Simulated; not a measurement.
## GeSe (Pnma): the dielectric response by several routes

How strongly does GeSe (Pnma) screen? Routes: perturbation theory, a sum over states and the RPA step of G0W0.

Program: an electronic-structure code. Level of theory: linear response on PBE, plane waves, PAW. Results are calculated unless marked as measured.

The database entry behind the starting cell differs from later determinations by our own check (about 0.3 % short), so it need not match the best structure at ambient conditions.

In doubt: the program warns that the response may not be converged on this k-mesh (step 2), which bears on dielectric and field responses.

### 1. Set-up

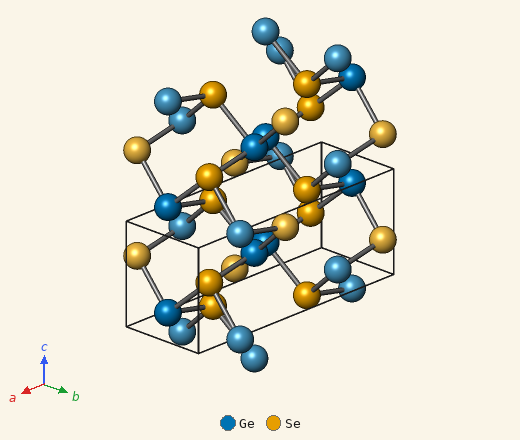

Start, viewed from a free direction; germanium blue, selenium orange. 1×1×2 cells are drawn. Some periodic images of atoms are drawn too.

The cell and positions come from the Crystallography Open Database and are kept as given unless a step says otherwise. The default PAW set here is soft_2. Its files were made with PBE.

### 2. Response to a homogeneous field

ε∞ sets how strongly the crystal screens. Perturbation theory gives it with local fields and without a sum over empty bands.

This step: dielectric response by perturbation theory, PBE, plane waves, PAW.

File input.yaml:

```yaml
crystal:
  lattice:
    - [10.79, 0.0, 0.0]
    - [0.0, 3.82, 0.0]
    - [0.0, 0.0, 4.38]
  atoms:
    - { symbol: Ge, position: [0.121, 0.75, 0.894] }
    - { symbol: Ge, position: [0.621, 0.75, 0.606] }
    - { symbol: Ge, position: [0.379, 0.25, 0.394] }
    - { symbol: Ge, position: [0.879, 0.25, 0.106] }
    - { symbol: Se, position: [0.852, 0.75, 0.497] }
    - { symbol: Se, position: [0.352, 0.75, 0.003] }
    - { symbol: Se, position: [0.648, 0.25, 0.997] }
    - { symbol: Se, position: [0.148, 0.25, 0.503] }
kpoints:
  mp_grid: { grid: [2, 6, 6] }
hamiltonian:
  xc: pbe
scf:
  occupations: { method: fixed }
dielectric: {}
```

Launch:

```
> dft run input.yaml --threads 3 --pin off --max-ram 64512MiB --backend cuda --events-out ev --progress --plain --runs-dir out --devices 1 --max-vram 24GiB  # rebuilt from the run's record
```

Numbers of over 12 decimals in the logs are rounded to 6 here.

The log of the run:

```text
GPUs: using 1 of 1 available (devices: 1).
Engine: dft, x86_64-unknown-linux-gnu
Pseudopotentials: kind: paw
Pseudopotential: Ge, paw, valence charge 14, recommended cutoff 420 eV (normal), Ge.paw
Pseudopotential: Se, paw, valence charge 16, recommended cutoff 420 eV (normal), Se.paw
Functional definition: PBE
  parameter kappa = 0.804
  parameter beta = 0.066725
  exchange = pbe_x(kappa = kappa, mu = beta*pi^2/3)
  correlation = pbe_c(beta = beta)
device memory: the entry about to start is reckoned to put 3.6 GiB on a device that reports 66.5 GiB free (of which the cap on the GPU budget leaves the run 24.0 GiB)
GPU FFT provider: cuFFT
GPU libraries: cuBLAS 13.8.1, cuFFT 12.4.0, cuSOLVER 12.3.2
Crystal: 8 atoms, lattice volume = 180.534 Å³
Basis set: ecut = 420 eV, 3547 PW (Γ), exchange–correlation on 160×60×60 points (8 copies of the dense FFT grid, shifted against one another)
Bands: 72, of which v1, the nominal top of the filled ones, is band 60 counted from 1 (59 counted from 0)
Symmetry: 8 space group operations
k-points: 40 of 72 (irreducible under 1 space group operation, time reversal used)
Non-local potential: Ge, projectors of the file, l = 0: 2, l = 1: 2, l = 2: 3, l = 3: 1
Non-local potential: Se, projectors of the file, l = 0: 2, l = 1: 2, l = 2: 3, l = 3: 1
PAW form: soft (Blöchl's): semilocal exchange-correlation on the pseudo side does not see the compensation charge
PAW one-centre angular grid: Ge, 590 points (default); XC on 64 Gauss nodes
PAW one-centre angular grid: Se, 590 points (default); XC on 64 Gauss nodes
Initial density: superposition of atomic densities (neutral atoms: chi_scale 0, normalization atom), corrected by the library's trained network
Initial wavefunctions: pseudopotential atomic-orbital guess
GPU buffer pool allocated for 72000 grid points (all kernels)
GPU transforms: local potential and band sums: pruned to the plane-wave sphere, on 75×25×30
Functional: x = pbe(κ = 0.804, μ = 0.219515), c = pbe(β = 0.066725)
SCF iter   1: F=—  HF=-39057.913095 eV  |F-HF|=—  |Δ(HF+E_count)|=         —  Δρ=1.32e-3  dr2=3.71e-3  ethr=1.77e-3  ⟨swp⟩=4.8  Hψ=8674  notcnv=0  defer=382
preconditioner: auto → Resta (q_TF=auto, 2.549 Å⁻¹)  ε∞=2.7  [insulator: Δε(μ)=0.636 eV  Ē_g=18.720 eV  n_scr=56 (ndim 8)  ℏωp=24.7 eV  f_vac=0.000  ε∞_Penn≈2.7]
SCF iter   2: F=—  HF=-39057.911757 eV  |F-HF|=—  |Δ(HF+E_count)|=   1.34e-3  Δρ=7.03e-4  dr2=8.30e-4  ethr=3.09e-6  ⟨swp⟩=2.0  Hψ=5808  notcnv=0  defer=392
SCF iter   3: F=—  HF=-39057.912322 eV  |F-HF|=—  |Δ(HF+E_count)|=   5.65e-4  Δρ=2.01e-4  dr2=6.79e-5  ethr=6.92e-7  ⟨swp⟩=2.0  Hψ=5141  notcnv=0  defer=392
SCF iter   4: F=—  HF=-39057.912248 eV  |F-HF|=—  |Δ(HF+E_count)|=   7.41e-5  Δρ=8.35e-5  dr2=1.16e-5  ethr=5.66e-8  ⟨swp⟩=2.0  Hψ=5053  notcnv=0  defer=227
SCF iter   5: F=—  HF=-39057.912432 eV  |F-HF|=—  |Δ(HF+E_count)|=   1.84e-4  Δρ=2.02e-5  dr2=8.10e-7  ethr=9.69e-9  ⟨swp⟩=2.0  Hψ=3441  notcnv=0  defer=227
SCF iter   6: F=—  HF=-39057.912433 eV  |F-HF|=—  |Δ(HF+E_count)|=   6.18e-7  Δρ=8.93e-6  dr2=1.08e-7  ethr=6.75e-10  ⟨swp⟩=2.1  Hψ=4677  notcnv=0  defer=227
SCF iter   7: F=—  HF=-39057.912433 eV  |F-HF|=—  |Δ(HF+E_count)|=   8.79e-8  Δρ=3.00e-6  dr2=1.14e-8  ethr=9.01e-11  ⟨swp⟩=2.0  Hψ=4253  notcnv=0  defer=227
SCF iter   8: F=—  HF=-39057.912433 eV  |F-HF|=—  |Δ(HF+E_count)|=   2.29e-9  Δρ=7.72e-7  dr2=7.65e-10  ethr=9.46e-12  ⟨swp⟩=2.0  Hψ=4253  notcnv=0  defer=227
SCF iter   9: F=-39057.912433 eV  HF=-39057.912433 eV  |F-HF|=6.55e-11  |Δ(HF+E_count)|=   1.45e-9  Δρ=1.63e-7  dr2=3.38e-11  ethr=1.00e-12  ⟨swp⟩=8.3  Hψ=11428  notcnv=0
SCF 1 converged in 9 iterations: F = -39057.912433 eV  dr2 = 3.38e-11
  greatest PAW one-centre occupation: 1.000 electrons in one spin orbital (limit 2), on the Se atom at site 7 (counted from 0), in its partial waves of l = 2
the response reads at least the filled bands of the reference SCF and the lowest empty band at each k-point, and that SCF's band table does not vouch for those bands. The notice of the band table in this run's record says why
device memory: the entry about to start is reckoned to put 0.1 GiB (of the 0.2 GiB reckoned in all, the device holds 0.2 GiB already) on a device that reports 66.0 GiB free (of which the cap on the GPU budget leaves the run 23.8 GiB)
device memory: the entry about to start is reckoned to put 2.9 GiB (of the 3.0 GiB reckoned in all, the device holds 0.2 GiB already) on a device that reports 66.1 GiB free (of which the cap on the GPU budget leaves the run 23.8 GiB)
DFPT response loops at Γ: preconditioner auto → Resta (q_TF=auto, 2.549 Å⁻¹)  ε∞=9.7 (no band partly filled); β = 1.00, the filter's whole step (`scf.mixing.beta` (0.50) is not read by the response loops at its default; to damp them type it under 1.00, their step now; it binds the ground state too); Broyden in place of MSR1
── the response to a field inside a basis, on 6×14×12 k-points: an SCF that follows is theirs, and a resumed run solves both again ──
device memory: the entry about to start is reckoned to put 1.1 GiB on a device that reports 69.9 GiB free (of which the cap on the GPU budget leaves the run 23.8 GiB)
GPU FFT provider: cuFFT
GPU libraries: cuBLAS 13.8.1, cuFFT 12.4.0, cuSOLVER 12.3.2
Bands: 61, of which v1, the nominal top of the filled ones, is band 60 counted from 1 (59 counted from 0)
k-points: 126
Initial density: handed on by an earlier stage of this run
Initial wavefunctions: pseudopotential atomic-orbital guess (no wavefunctions were taken with the density)
GPU buffer pool allocated for 72000 grid points (all kernels)
GPU transforms: band sums: pruned to the plane-wave sphere, on 75×25×30
Eigensolver: Dense (126 Hₖ)
SCF iter   1: F=—  HF=-39057.819483 eV  |F-HF|=—  |Δ(HF+E_count)|=         —  Δρ=4.56e-4  dr2=3.09e-4  ethr=1.00e-1
preconditioner: auto → Resta (q_TF=auto, 2.549 Å⁻¹)  ε∞=3.2  [insulator: Δε(μ)=0.815 eV  Ē_g=16.712 eV  n_scr=56 (ndim 8)  ℏωp=24.7 eV  f_vac=0.000  ε∞_Penn≈3.2]
SCF iter   2: F=—  HF=-39057.819514 eV  |F-HF|=—  |Δ(HF+E_count)|=   3.08e-5  Δρ=2.42e-4  dr2=7.43e-5  ethr=2.58e-7
SCF iter   3: F=—  HF=-39057.819550 eV  |F-HF|=—  |Δ(HF+E_count)|=   3.58e-5  Δρ=5.33e-5  dr2=5.01e-6  ethr=6.19e-8
SCF iter   4: F=—  HF=-39057.819551 eV  |F-HF|=—  |Δ(HF+E_count)|=   1.76e-6  Δρ=1.85e-5  dr2=6.51e-7  ethr=4.18e-9
SCF iter   5: F=-39057.819552 eV  HF=-39057.819551 eV  |F-HF|=3.17e-8  |Δ(HF+E_count)|=   6.31e-8  Δρ=4.44e-6  dr2=2.77e-8  ethr=5.42e-10
SCF 1 converged in 5 iterations: F = -39057.819552 eV  dr2 = 2.77e-8
  greatest PAW one-centre occupation: 1.000 electrons in one spin orbital (limit 2), on the Se atom at site 4 (counted from 0), in its partial waves of l = 2
device memory: the entry about to start is reckoned to put 0.1 GiB (of the 0.8 GiB reckoned in all, the device holds 0.7 GiB already) on a device that reports 64.1 GiB free (of which the cap on the GPU budget leaves the run 23.1 GiB)
device memory: the entry about to start is reckoned to put 6.6 GiB on a device that reports 64.8 GiB free (of which the cap on the GPU budget leaves the run 23.6 GiB)
DFPT response loops at Γ: preconditioner auto → Resta (q_TF=auto, 2.549 Å⁻¹)  ε∞=8.6 (no band partly filled); β = 1.00, the filter's whole step (`scf.mixing.beta` (0.50) is not read by the response loops at its default; to damp them type it under 1.00, their step now; it binds the ground state too); Broyden in place of MSR1
WARN: field response: inside a basis, on 6×14×12 points, no mesh in reach settles it: take ε∞, Z* and everything formed from them with what they may err, as stated (eps_inf_uncertainty, zstar_uncertainty_e), and compare with field_mesh: kpoints on a denser kpoints.mp_grid
SCF converged after 9 iterations
Free energy (F): -39057.912433 eV
Harris-Foulkes:  -39057.912433 eV  (|F-HF|=6.55e-11)
Internal energy: -39057.912433 eV  (E = F + TS)
E sigma→0 (E₀):  -39057.912433 eV
Fermi energy:    8.894319 eV
--- Per-component energies (eV) ---
  E_band       = -2050.708992
  E_kinetic    = 914.135533
  E_local      = -18633.645049  (includes V_loc(G=0)·N_el)
  E_nonlocal   = -725.161567
  E_hartree    = 8692.679442
  E_xc         = -719.385200
  E_vxc        = -650.638325  (∫ρ·V_xc dr)
  E_paw        = -15705.624089  (= ΣΔE_a)
  E_vpaw       = -340.757390  (= ΣTr[D̂ρ^β])
  E_aug_tail   = -0.001201  (compensation charges beyond the density's cutoff)
  E_ewald      = -12880.910302
  E_smearing   = -0.000000  (= −TS)
  E_closure    = -0.000000  (closes the sum)
  Σ components = -39057.912433   (vs F -39057.912433, Δ=0.00e0)
--- Band table (eV; the first three rows and the last of 40) ---
  k-point 0: bands = [... 56 lower, 7.5562, 7.7846, 8.0652, 8.7973, 9.5305, 11.5433, 11.6338, 11.6556, ... 8 higher]
  k-point 1: bands = [... 56 lower, 7.5495, 7.5908, 8.2485, 8.7089, 9.6775, 10.9821, 11.5239, 11.6550, ... 8 higher]
  k-point 2: bands = [... 56 lower, 7.4027, 8.3459, 8.3940, 8.8943, 9.9987, 10.3011, 10.4964, 10.9717, ... 8 higher]
  k-point 39: bands = [... 56 lower, 7.3891, 7.3891, 7.3891, 7.3891, 11.4494, 11.4494, 11.4494, 11.4494, ... 8 higher]
--- Dielectric response (ions clamped): 3 representative field directions + reference, inside a basis on a mesh of 1008 k-points (Σ response iterations 18) ---
  ε∞ (high-frequency dielectric tensor):
       16.296642     0.000000     0.000000
        0.000000    18.634597    -0.000000
        0.000000    -0.000000    17.076547
  Born effective charges Z* (e; rows j = field, columns β = displacement):
    site 0:
         2.85054    0.00000   -0.05575
         0.00000    3.37353   -0.00000
         0.68796   -0.00000    2.73570
    site 1:
         2.85054    0.00000    0.05575
        -0.00000    3.37353   -0.00000
        -0.68796   -0.00000    2.73570
    site 2:
         2.85054    0.00000    0.05575
        -0.00000    3.37353   -0.00000
        -0.68796   -0.00000    2.73570
    site 3:
         2.85054   -0.00000   -0.05575
         0.00000    3.37353   -0.00000
         0.68796   -0.00000    2.73570
    site 4:
        -2.85054   -0.00000    0.62873
         0.00000   -3.37353    0.00000
         0.84906    0.00000   -2.73570
    site 5:
        -2.85054    0.00000   -0.62873
        -0.00000   -3.37353    0.00000
        -0.84906    0.00000   -2.73570
    site 6:
        -2.85054    0.00000   -0.62873
        -0.00000   -3.37353    0.00000
        -0.84906    0.00000   -2.73570
    site 7:
        -2.85054   -0.00000    0.62873
         0.00000   -3.37353    0.00000
         0.84906    0.00000   -2.73570
  Z* charge neutrality: 3.846e-2 e pre-enforcement
  solved inside a basis spanned on kpoints, on 6×14×12 k-points transformed towards the longest dipole, which do not settle them: ε∞ is read to err by 7.2e-1, Z* by 4.5e-1 e (field_mesh: kpoints solves on kpoints); Z* is corrected for what the basis lacks
```

The job ended after 71 s (1 × NVIDIA H100 80GB HBM3 (shared by 3 runs) with 3 threads of AMD EPYC 7R13 (Zen 3), shared host; peak memory 7.2 GiB).

Numbers from this step:

```
stated error of ε∞ : 0.72
```

One over ε∞ averages 0.06, well under the quarter of exact exchange in PBE0, which by this rule of thumb may open the gap too far.

High-frequency dielectric tensor:

```
16.30  0.00  0.00
 0.00 18.63  0.00
 0.00  0.00 17.08
```

Born effective charge (e), principal values of the symmetric part by kind of site:

```tsv
atom	atoms with these values	low	middle	high	mean
Ge1	4	2.47	3.11	3.37	2.99
Se5	4	-3.53	-3.37	-2.05	-2.99
```

In full for Ge1:

```
 2.85  0.00 -0.06
 0.00  3.37  0.00
 0.69  0.00  2.74
```

### 3. Independent-particle spectrum

The independent-particle spectrum shows where the oscillator strength lies, before excitons and local fields.

This step: independent-particle optics on PBE, plane waves, PAW.

input.yaml: that of step 2 with these lines changed.

```diff
@@ -20,2 +20,4 @@
   occupations: { method: fixed }
-dielectric: {}
+  n_extra_bands: 123
+output:
+  optics: { e_range: [0, 25], de: 0.1, sigma: 0.2 }
```

The log of the run:

```text
[...]
GPUs: using 1 of 1 available (devices: 1).
[...]
GPU FFT provider: cuFFT
GPU libraries: cuBLAS 13.8.1, cuFFT 12.4.0, cuSOLVER 12.3.2
Crystal: 8 atoms, lattice volume = 180.534 Å³
Basis set: ecut = 420 eV, 3547 PW (Γ)
Bands: 183, of which v1, the nominal top of the filled ones, is band 60 counted from 1 (59 counted from 0)
Symmetry: 8 space group operations
[...]
k-points: 32 of 72
[...]
GPU buffer pool allocated for 60750 grid points (all kernels)
[...]
SCF iter   1: F=—  HF=-39057.911810 eV  |F-HF|=—  |Δ(HF+E_count)|=         —  Δρ=1.33e-3  dr2=3.78e-3  ethr=1.77e-3  ⟨swp⟩=4.2  Hψ=19528  notcnv=0  defer=3746
[...]
SCF iter  10: F=-39057.912405 eV  HF=-39057.912405 eV  |F-HF|=7.28e-12  |Δ(HF+E_count)|=  1.46e-11  Δρ=3.88e-8  dr2=1.59e-12  ethr=1.00e-12  ⟨swp⟩=11.0  Hψ=38841  notcnv=0
SCF 1 converged in 10 iterations: F = -39057.912405 eV  dr2 = 1.59e-12
[...]
Optics k sum: 0 of 32 k-points
Optics k sum: 2 of 32 k-points
[...]
Optics k sum: 32 of 32 k-points
[...]
SCF converged after 10 iterations
Free energy (F): -39057.912405 eV
[...]
Internal energy: -39057.912405 eV  (E = F + TS)
E sigma→0 (E₀):  -39057.912405 eV
Fermi energy:    8.894320 eV
[...]
--- Band table (eV; the first three rows and the last of 32) ---
  k-point 0: bands = [... 56 lower, 7.5562, 7.7846, 8.0652, 8.7973, 9.5305, 11.5433, 11.6338, 11.6556, ... 119 higher]
  k-point 1: bands = [... 56 lower, 7.5495, 7.5908, 8.2485, 8.7089, 9.6775, 10.9821, 11.5239, 11.6550, ... 119 higher]
  k-point 2: bands = [... 56 lower, 7.4027, 8.3459, 8.3940, 8.8943, 9.9987, 10.3011, 10.4964, 10.9717, ... 119 higher]
  k-point 31: bands = [... 56 lower, 7.3891, 7.3891, 7.3891, 7.3891, 11.4494, 11.4494, 11.4494, 11.4494, ... 119 higher]
```

It took 52 s on 1 × NVIDIA H100 80GB HBM3 (shared by 3 runs) with 3 threads; peak memory 3.6 GiB.

This step gave:

| Item | Value |
| --- | --- |
| ε∞ without local fields (xx, yy, zz) | 17.86, 19.58, 18.56 |
| electrons in the f-sum (xx, yy, zz) | 49.07, 49.14, 49.10 |
| bands in the explicit sum (the static value is completed to all bands) | 183 |

The sum gives ε∞ = 17.86, 19.58 and 18.56 without local fields.

The ε₂ has structure finer than the step of the table below, so its rows give means over 1 eV, whole bins alone (the curve runs from 0 to 25 eV). Peaks (eV: height): xx 2.1: 20.3, 3.8: 22.3; yy 2.4: 31.2; zz 3.0: 29.6.

Independent particles, no local fields, Gaussian width 0.2 eV. ε₂ against photon energy; means over each step:

```tsv
photon energy (eV)	xx	yy	zz
1	1.45	0.532	1.90
2	16.7	20.8	14.4
3	18.4	27.1	26.9
4	19.9	18.1	20.2
5	13.0	9.98	9.35
6	7.22	6.45	5.45
7	3.46	3.33	3.31
8	3.00	3.01	2.80
9	2.88	2.64	3.02
10	2.60	2.02	2.17
11	1.47	1.49	1.97
12	0.968	0.988	1.22
13	0.619	0.689	0.744
14	0.522	0.522	0.551
15	0.480	0.481	0.493
16	0.400	0.406	0.423
17	0.328	0.345	0.358
18	0.275	0.291	0.283
19	0.199	0.224	0.212
20	0.155	0.172	0.166
21	0.135	0.132	0.140
22	0.123	0.113	0.118
23	0.103	0.0966	0.0989
24	0.0838	0.0789	0.0819
```

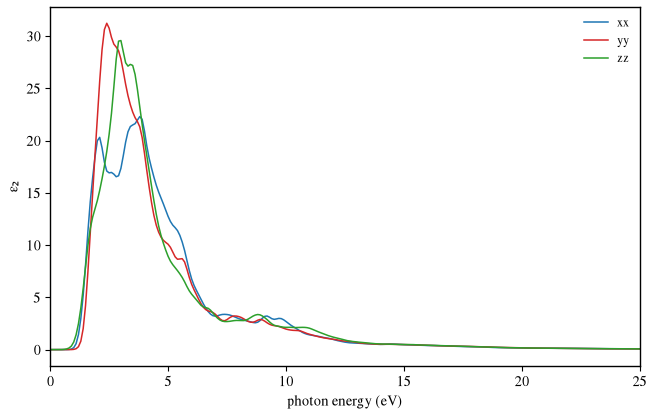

ε₂ against photon energy.

Independent particles, no local fields, Gaussian width 0.2 eV. Loss function against photon energy; read off at these points:

```tsv
photon energy (eV)	xx	yy	zz
0.0	0	0	0
1.0	4.0e-4	4.6e-5	0.00143
2.0	0.0247	0.0147	0.0190
3.0	0.0381	0.0350	0.0300
4.0	0.0478	0.0477	0.0451
5.0	0.0690	0.0790	0.0734
6.0	0.0738	0.0825	0.101
7.0	0.145	0.135	0.147
8.0	0.205	0.205	0.267
9.0	0.281	0.231	0.233
10.0	0.216	0.264	0.315
11.0	0.251	0.288	0.305
12.0	0.301	0.366	0.322
13.0	0.463	0.474	0.442
14.0	0.801	0.828	0.724
15.0	1.16	1.26	1.19
16.0	1.77	1.79	1.66
17.0	2.59	2.64	2.39
18.0	3.56	3.45	3.41
18.8	4.60	4.11	4.36
19.0	4.46	4.07	4.33
20.0	2.70	3.00	2.86
21.0	1.36	1.53	1.55
22.0	0.873	0.813	0.897
23.0	0.571	0.532	0.551
24.0	0.355	0.323	0.344
25.0	0.229	0.227	0.229
```

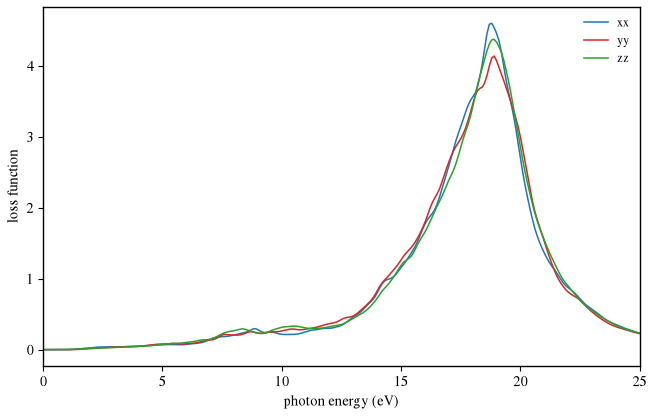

Loss function against photon energy.

(Part 1 of 2 ends here.)

[Paths, hosts, dates, memory and timing lines, banners, echoed tables and standing remarks are left out of the program output.]

[Logs are printed without paths, hosts, clocks, repeated set-up lines and the standing remarks that a program may print on its own settings, such as how far it seeks lower states.]

[Runs of the session that timed out or met a known fault of the program may be left out.]

[Cells called generated may have been cut or substituted from an entry of the Crystallography Open Database or the Materials Project.]

[Hosts, paths, dates, database ids (printed as entryN), source tags and the programs' standing remarks are cut or masked in the printed files.]
